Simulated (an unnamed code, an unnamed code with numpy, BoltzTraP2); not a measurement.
# Cs2Se: polar coupling, polarons and model mobilities

Wanted: Fröhlich constants, polaron energies and a first estimate of mobilities in Cs2Se. The cell was relaxed beforehand at this level; its volume lies 11.0 % under that of the starting entry.

Calculated with the unnamed code; DFT LDA, scalar-relativistic, plane waves, PAW.

### Step 1. Starting point

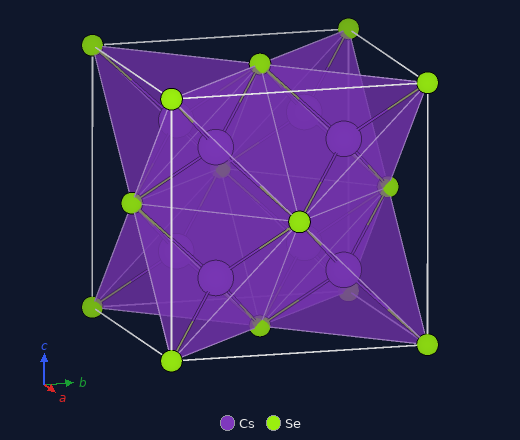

The starting structure, seen slightly off an axis (caesium purple, selenium green). This picture shows the conventional cell, with its axes. Some periodic images of atoms are drawn too.

### Step 2. Tight relaxation

The runs that follow take small differences, which need a base closer to rest than an ordinary relaxation gives.

The input, input.yaml:

```yaml
crystal:
  lattice:
    - [2.8758477687, 1.6603714834, 4.6911516908]
    - [-2.8758477687, 1.6603714834, 4.6911516908]
    - [0.0, -3.3207429668, 4.6911516908]
  atoms:
    - { symbol: Cs, position: [0.7498612266, 0.7498612266, 0.7498612266] }
    - { symbol: Cs, position: [0.2501387734, 0.2501387734, 0.2501387734] }
    - { symbol: Se, position: [1.0, 0.0, 0.0] }
kpoints:
  mp_grid: { grid: [6, 6, 6] }
hamiltonian:
  xc: lda
scf:
  occupations: { method: fixed }
output:
  forces: true
  stress: true
  eigenvalues: true
relax:
  adjacent_minimum: "off"
  f_tol: 0.001
  max_steps: 60
  cell: { stress_tol: 0.01 }
```

Started as:

```sh
$ dft run input.yaml --threads 2 --pin off --max-ram 5120MiB --backend cpu --events-out ev --progress --plain --runs-dir out
```

Numbers of over 12 decimals in the logs are rounded to 6 here.

Log:

```text
Engine: dft, aarch64-unknown-linux-gnu
Pseudopotentials: kind: paw
Pseudopotential: Cs, paw, valence charge 9, recommended cutoff 420 eV (normal), Cs.paw
Pseudopotential: Se, paw, valence charge 16, recommended cutoff 420 eV (normal), Se.paw
Functional definition: SPW92
  exchange = slater_x
  correlation = pw_c
Crystal: 3 atoms, lattice volume = 134.401 Å³
Basis set: ecut = 420 eV, 2685 PW (Γ)
[...]
cell:  # Å, volume = 134.1137 Å³
    - [2.873401, 1.658959, 4.689107]
    - [-2.873401, 1.658959, 4.689107]
    - [-4.46763586575034e-19, -3.317917, 4.689107]
  atoms:
    - { symbol: Cs, position: [0.749928, 0.749928, 0.749928] }
    - { symbol: Cs, position: [0.250072, 0.250072, 0.250072] }
    - { symbol: Se, position: [1.000000, -5.551115123125783e-17, 0.0] }
[key lines of the parts left out:]
SCF converged after 5 iterations
Free energy (F): -16396.429201 eV
Fermi energy:    4.591315 eV
P = ⅓ Tr σ = 0.0006 GPa (0.006 kbar)
```

Elapsed: 11 s, on 2 threads of Arm Neoverse V1, shared host; peak memory 0.42 GiB; 21 s of CPU time.

Little changed from the start: no atom moved by 0.005 Å and no cell edge by 0.1 %.

This step gave:

```
free energy                         : -16396.4292 eV
pressure                            : 6.26e-4 GPa
energy per atom                     : -5465.4764 eV
volume per atom                     : 44.70 Å³
VBM k                               : 0, -0.5, -0.5
CBM k                               : 0, 0, 0
gap on the ground-state mesh        : 1.722 eV
direct gap on the ground-state mesh : 2.424 eV
```

### Step 3. Effective masses

Central differences along 13 directions give the curvature at each extremum. Two step lengths are used, which the caption names.

The input, input.yaml:

```yaml
crystal:
  lattice:
    - [2.8734006119, 1.6589586168, 4.6891074186]
    - [-2.8734006119, 1.6589586168, 4.6891074186]
    - [0.0, -3.3179172335, 4.6891074186]
  atoms:
    - { symbol: Cs, position: [0.7499277987, 0.7499277987, 0.7499277987] }
    - { symbol: Cs, position: [0.2500722013, 0.2500722013, 0.2500722013] }
    - { symbol: Se, position: [1.0, 0.0, 0.0] }
kpoints:
  mp_grid: { grid: [6, 6, 6] }
hamiltonian:
  xc: lda
scf:
  occupations: { method: gaussian, width: 0.01 }
  n_extra_bands: 9
output:
  eigenvalues: true
  eigenstates:
    kpoints:
      - [0.0, 0.0, 0.0]
      - [0.003658527, -0.003658527, 0.0]
      - [0.002112252, 0.002112252, -0.004224503]
      - [0.005970357, 0.005970357, 0.005970357]
      - [0.004080557, -0.001093382, -0.002987175]
      - [0.001093382, -0.004080557, 0.002987175]
      - [0.006808649, 0.00163471, 0.00422168]
      - [-0.00163471, -0.006808649, -0.00422168]
      [... 151 more points cut here ...]
checkpoint:
  read: start.run
  write: ck
  compress: false
  write_wavefunctions: false
  write_every: 100000
```

Log:

```text
[...]
Crystal: 3 atoms, lattice volume = 134.114 Å³
Basis set: ecut = 420 eV, 2685 PW (Γ)
Bands: 26, of which v1, the nominal top of the filled ones, is band 17 counted from 1 (16 counted from 0)
Symmetry: 12 space group operations
[...]
k-points: 32 of 216
[...]
--- Band table (eV; the first three rows and the last of 32) ---
  k-point 0: bands = [... 13 lower, -3.1347, 3.8420, 3.8420, 3.8427, 6.3137, 7.7861, 7.7861, 10.1609, ... 5 higher]
  k-point 1: bands = [... 13 lower, -3.0928, 3.8517, 3.9359, 3.9365, 6.8561, 7.9981, 7.9992, 9.4821, ... 5 higher]
  k-point 2: bands = [... 13 lower, -3.0905, 4.0395, 4.1402, 4.1405, 7.7173, 8.5283, 8.5325, 9.1045, ... 5 higher]
  k-point 31: bands = [... 13 lower, -3.1373, 4.2051, 4.2525, 4.2525, 7.8724, 8.8869, 8.8869, 9.2771, ... 5 higher]
[key lines of the parts left out:]
SCF converged after 3 iterations
Free energy (F): -16396.429201 eV
Fermi energy:    5.452532 eV
```

The job ended after 11 s (2 threads; peak memory 0.51 GiB).

Numbers from this step:

| Item | Value |
| --- | --- |
| gap | 1.722 eV |
| least direct gap at the extrema | 2.424 eV |

Principal masses from central differences at 0.008 and 0.03 1/Å; none where several bands meet, where no mass tensor could be fitted or where the gap at the point is too small for a parabola. Band extrema:

| band | point | k1 | k2 | k3 | valleys in the zone | degeneracy | E - E_VBM (eV) | direct gap there (eV) | m1 (m_e) | m2 (m_e) | m3 (m_e) | DOS mass of one valley (m_e) | conductivity mass (m_e) | non-parabolicity (1/eV) |
| --- | --- | --- | --- | --- | --- | --- | --- | --- | --- | --- | --- | --- | --- | --- |
| conduction | Γ | 0 | 0 | 0 | 1 | 1 | 1.722 | 2.471 | 0.308 | 0.308 | 0.308 | 0.308 | 0.308 | - |
| conduction | F | 0 | -0.5 | -0.5 | 3 | 1 | 2.424 | 2.424 | 0.52 | 1.09 | 1.09 | 0.854 | 0.8 | - |
| valence | F | 0 | -0.5 | -0.5 | 3 | 2 | 0 | 2.424 | - | - | - | - | - | - |

The refined gap is 1.722 eV, within a few meV of the value on the ground-state mesh. Spin–orbit coupling is left out, and with these heavy atoms it can move the edges and change the masses.

### Step 4. Deformation potentials

Levels of different cells share no zero. Differences between bands need none; single edges are taken against the potential at the nuclei and a deep semicore band.

This step: DFT LDA, scalar-relativistic, plane waves, PAW (unnamed code with numpy post-processing).

This step gave:

| Item | Value |
| --- | --- |
| conduction volume potential | -1.632 eV, from the deepest semicore band |
| valence volume potential | -0.042 eV, from the deepest semicore band |
| longitudinal constants | 23.1, 23.1, 22.4 GPa, along x, y and z of the run's Cartesian frame, ions relaxed |
| modulus for uniform scaling (Voigt) | 16.3 GPa |
| bulk modulus | 16.3 GPa |
| volume deformation potential of the gap | -1.59 eV, dE_gap/dlnV |
| pressure coefficient of the gap | 97.5 meV/GPa |

Central differences at +-0.005; hydro per unit volume strain; mean over a degenerate set; potential at the nuclei: smooth potential under a Gaussian of 0.2 Å, mean over atoms; neither reference gives absolute potentials. Deformation, by row:

| strain | band | point | kx (Å⁻¹) | ky (Å⁻¹) | kz (Å⁻¹) | dE/d(strain), from the electrostatic potential at the nuclei (eV) | the same from the deepest semicore band (eV) | lowest branch less the mean (eV) | highest branch less the mean (eV) |
| --- | --- | --- | --- | --- | --- | --- | --- | --- | --- |
| hydro | conduction | Γ | 0 | 0 | 0 | -0.815 | -1.632 | - | - |
| hydro | valence | F | 0.547 | 0.316 | -0.447 | 0.775 | -0.042 | -0.004 | 0.004 |
| xx | conduction | Γ | 0 | 0 | 0 | -0.815 | -1.635 | - | - |
| xx | valence | F | 0.547 | 0.316 | -0.447 | 0.794 | -0.026 | -0.465 | 0.465 |
| xx | valence | F | 0 | -0.631 | -0.447 | 0.738 | -0.082 | -0.13 | 0.13 |
| zz | conduction | Γ | 0 | 0 | 0 | -0.814 | -1.632 | - | - |
| zz | valence | F | 0.547 | 0.316 | -0.447 | 0.78 | -0.038 | -0.086 | 0.086 |

One per cent more volume, by uniform scaling, moves the gap of 1.72 eV by -16 meV.

### Step 5. Zone-centre phonons and dielectric response

Polar scattering is set by the two dielectric constants and the longitudinal optical modes, which linear response at the zone centre gives.

This step: DFT LDA, scalar-relativistic, plane waves, PAW (unnamed code).

input.yaml, the sections that differ from step 3:

```yaml
scf:
  occupations: { method: fixed }
output:
  eigenvalues: true
phonons:
  method: dfpt
  dielectric: true
  rigid_motions: translations
# crystal, kpoints, hamiltonian: as in step 3
# checkpoint: removed
```

Log:

```text
[...]
Crystal: 3 atoms, lattice volume = 134.114 Å³
Basis set: ecut = 420 eV, 2685 PW (Γ), exchange–correlation on 80×80×80 points (8 copies of the dense FFT grid, shifted against one another)
Bands: 21, of which v1, the nominal top of the filled ones, is band 17 counted from 1 (16 counted from 0)
[... 1 set-up line as in the run before ...]
k-points: 68 of 216 (irreducible under 2 space group operations, time reversal used)
[...]
optical modes at Γ + LO–TO along q̂ = [1.0000, 0.0000, 0.0000]:
      ω (cm⁻¹)  modes    IR ((D/Å)²/amu)
[...]
optical modes at Γ + LO–TO along q̂ = [0.0000, 1.0000, 0.0000]:
      ω (cm⁻¹)  modes    IR ((D/Å)²/amu)
[...]
optical modes at Γ + LO–TO along q̂ = [0.0000, 0.0000, 1.0000]:
      ω (cm⁻¹)  modes    IR ((D/Å)²/amu)
         61.26      1             0.0000
         61.28      2             0.0000
        100.16      2             3.3025
        129.63      1             1.6509
[key lines of the parts left out:]
SCF converged after 9 iterations
Free energy (F): -16396.429202 eV
Fermi energy:    4.591315 eV
```

Run time: 1.8 min. Hardware: 2 threads; peak memory 1.2 GiB.

Numbers from this step:

| Property | Result |
| --- | --- |
| VBM k | -0.5, -0.5, 0 |
| point group | -3m |

ε∞:

```
3.88 0.00 0.00
0.00 3.88 0.00
0.00 0.00 3.88
```

ε₀ (ions relaxed, fixed cell):

```
6.50 0.00 0.00
0.00 6.50 0.00
0.00 0.00 6.50
```

Born charge (rows field, columns displacement) (e), principal values of the symmetric part by kind of site:

| atom | atoms with these values | low | middle | high | mean |
| --- | --- | --- | --- | --- | --- |
| Cs1 | 2 | 1.04 | 1.04 | 1.04 | 1.04 |
| Se3 | 1 | -2.09 | -2.09 | -2.09 | -2.09 |

In full for Cs1:

```
1.04 0.00 0.00
0.00 1.04 0.00
0.00 0.00 1.04
```

No LO-TO term; unit eigenvectors of the mass-weighted matrix. The modes at Γ (shares of kinetic energy by element, %):

| mode | frequency (cm⁻¹) | symmetry | Cs % | Se % |
| --- | --- | --- | --- | --- |
| 1 | 0.0 | - | 77 | 23 |
| 2 | 0.0 | - | 77 | 23 |
| 3 | 0.0 | - | 77 | 23 |
| 4 | 61.3 | - | 100 | 0 |
| 5 | 61.3 | - | 100 | 0 |
| 6 | 61.3 | - | 100 | 0 |
| 7 | 100.2 | - | 23 | 77 |
| 8 | 100.2 | - | 23 | 77 |
| 9 | 100.2 | - | 23 | 77 |

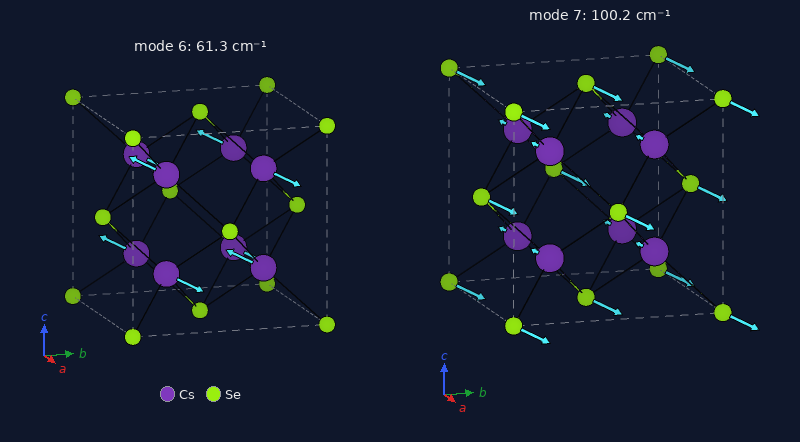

Displacement patterns of modes 6 and 7 at Γ; arrows are exaggerated. Some periodic images of atoms are drawn too.

The ions raise the dielectric constant from 3.88 to 6.50, as means over the axes. At Γ itself the modes leave out the LO-TO term; with it the longitudinal polar modes lie above their transverse partners.

### Step 6. Polaron and mobility models

The masses and dielectric data now enter closed formulas: Feynman's polaron for polar coupling, and, with the potentials and the stiffness, relaxation times for acoustic, polar and impurity scattering.

This step: DFT LDA, scalar-relativistic, plane waves, PAW (unnamed code with numpy post-processing).

Numbers from this step:

```
electron hydrogenic level : 99.2 meV, effective-mass donor or acceptor, conductivity mass and static constant
electron bohr radius      : 11.2 Å
```

Parabolic valleys; elastic rates added, polar scattering with in-scattering (Rode's ladder). Electrons at 300 K, model:

| n = N_ionised (cm^-3) | mobility (cm²/Vs) | \|S\| (uV/K) | conductivity (S/cm) | power factor (uW/cm K²) |
| --- | --- | --- | --- | --- |
| 1.00e15 | 85 | 955 | 0.0136 | 0.0124 |
| 1.00e16 | 84.1 | 758 | 0.135 | 0.0773 |
| 1.00e17 | 80.2 | 564 | 1.29 | 0.409 |
| 1.00e18 | 71.6 | 375 | 11.5 | 1.62 |
| 1.00e19 | 66.2 | 188 | 106 | 3.75 |
| 1.00e20 | 61.4 | 58 | 983 | 3.31 |

Isotropic Froehlich model, one effective LO mode; binding, v, w, mass and radius near 0 K, while the mobility takes v and w at 300 K. Polarons, by row:

| carrier | Froehlich alpha | alpha hw (meV) | Feynman binding energy (meV) | v | w | model mass v²/w² (band masses) | radius (Å) | Hellwarth mobility at 300 K (cm²/Vs) |
| --- | --- | --- | --- | --- | --- | --- | --- | --- |
| electron | 1.67 | 26.9 | 27.6 | 3.15 | 2.72 | 1.34 | 53.7 | 63.8 |
| hole | 4.52 | 72.6 | 78.6 | 3.82 | 2.19 | 3.03 | 11.1 | 2.03 |

300 K, model. The mobility, electron, mobility by carriers:

| carriers (cm^-3) | mobility, electron, mobility (cm²/Vs) |
| --- | --- |
| 1.0e15 | 85 |
| 1.0e16 | 84.1 |
| 1.0e17 | 80.2 |
| 1.0e18 | 71.6 |
| 1.0e19 | 66.2 |
| 1.0e20 | 61.4 |

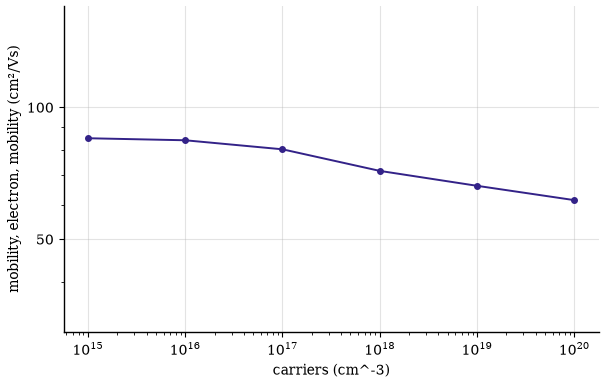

Mobility, electron, mobility against carriers.

Models at n = N_ionised = 1e16 cm^-3; no intervalley or optical deformation scattering. Table of electron mobility by temperature; values in cm²/Vs:

| temperature (K) | Hellwarth polaron | acoustic | polar optical | impurity | total |
| --- | --- | --- | --- | --- | --- |
| 100 | 163 | 51900 | 358 | 5390 | 288 |
| 150 | 104 | 28300 | 170 | 8410 | 156 |
| 200 | 82.4 | 18400 | 120 | 11700 | 115 |
| 300 | 63.8 | 10000 | 86.1 | 18900 | 84.1 |
| 400 | 54.7 | 6500 | 72.2 | 26900 | 70.7 |
| 500 | 49 | 4650 | 63.9 | 35500 | 62.5 |
| 700 | 41.8 | 2810 | 53.9 | 54100 | 52.3 |

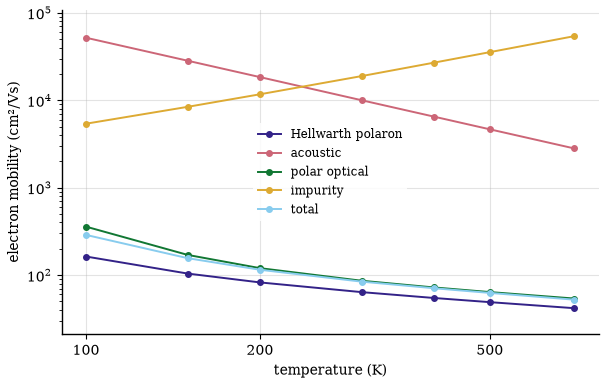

Electron mobility against temperature.

Models at n = N_ionised = 1e16 cm^-3; no intervalley or optical deformation scattering. Table of hole mobility, Hellwarth polaron by temperature:

| temperature (K) | hole mobility, Hellwarth polaron (cm²/Vs) |
| --- | --- |
| 100 | 3.97 |
| 150 | 2.73 |
| 200 | 2.35 |
| 300 | 2.03 |
| 400 | 1.88 |
| 500 | 1.77 |
| 700 | 1.62 |

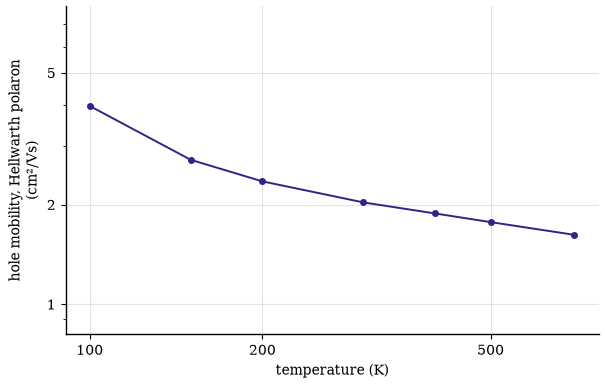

Hole mobility, Hellwarth polaron against temperature.

Formulas: α = (e²/4πε₀ħ)(1/ε∞ − 1/ε₀)√(m/2ħω) with the density-of-states mass of one valley; Feynman's variational v and w at temperature (Ōsaka), with Hellwarth's mobility on the conductivity mass; acoustic rate ∝ D² kT g(E)/C; Brooks–Herring impurities; elastic rates added at each energy, and the polar term solved with its in-scattering on Rode's ladder of energies E ± ħω; hydrogenic level 13.6 eV · m/ε₀² on the conductivity mass. The relaxation-time rows were computed again from the same inputs, since a first pass had left out the in-scattering and read low.

The models took:

| Property | Result |
| --- | --- |
| masses from | DFT LDA, scalar-relativistic, plane waves, PAW  |
| coupling from | DFT LDA, scalar-relativistic, plane waves, PAW  |
| ε∞ | 3.883  |
| ε static | 6.5  |
| LO energy | 16.07 meV, effective (Hellwarth-Biaggio B) |
| longitudinal modulus | 22.9 GPa |
| potential reference | deepest semicore band  |
| electron DOS mass | 0.308 m_e, one valley and band |
| electron conductivity mass | 0.308 m_e |
| electron valleys or bands | 1  |
| electron deformation potential | 1.63 eV (0.5 at least) |
| hole DOS mass | 2.24 m_e, one valley and band |
| hole conductivity mass | 2.14 m_e |
| hole valleys or bands | 6  |

### Step 7. Outcome

```json
{
 "electron polaron": "α = 1.67, binding 27.6 meV, Hellwarth mobility (polar modes) 63.8 cm²/Vs at 300 K",
 "hole polaron": "α = 4.52, binding 78.6 meV, Hellwarth mobility (polar modes) 2.03 cm²/Vs at 300 K",
 "electron mobility, model, 300 K, 1e17 cm⁻³": "80.2 cm²/Vs",
 "electron hydrogenic level": "99.2 meV, effective-mass donor or acceptor, conductivity mass and static constant",
 "electron bohr radius": "11.2 Å"
}
```

What this shows: The relaxation-time mobilities include in-scattering, computed again from the inputs after a first pass without it. Both carriers couple with intermediate strength, and form large polarons of raised mass. No relaxation-time mobility is given for the hole: its polar coupling is too strong for a scattering picture. The continuum model cannot tell whether a carrier traps itself on a few atoms, as holes do in many halides and oxides. Two models stand side by side: the polaron model dresses the carrier and counts polar modes alone, while the relaxation-time model keeps the bare mass and adds acoustic and impurity scattering, so their mobilities need not agree. Hellwarth's formula also reads low where kT is well under the phonon energy, by about 3kT/2ħω. For electrons at 300 K and 1e16 cm⁻³ the polar optical scattering limits the model's mobility. These are closed-form models on parabolic, isotropic bands, good for trends. They leave out intervalley, optical deformation and piezoelectric scattering, so where polar coupling is weak the mobilities can be several times too high, for holes up to ten times. Semilocal functionals usually give gaps that are too small, and light masses that are too light along with them. Spin–orbit coupling is left out, which can shift and split bands of the heavier elements. If the crystal is layered, the relaxed spacing and all that follows from it lack the dispersion forces that bind the layers. The relaxation ended in space group Fm-3m.

[Launcher and loader lines and one remark on files are left out of these logs.]

[Logs are printed without paths, hosts, clocks, repeated set-up lines and the standing remarks that a program may print on its own settings, such as how far it seeks lower states.]

[Hosts, paths, dates, database ids (printed as entryN), source tags and the programs' standing remarks are cut or masked in the printed files.]
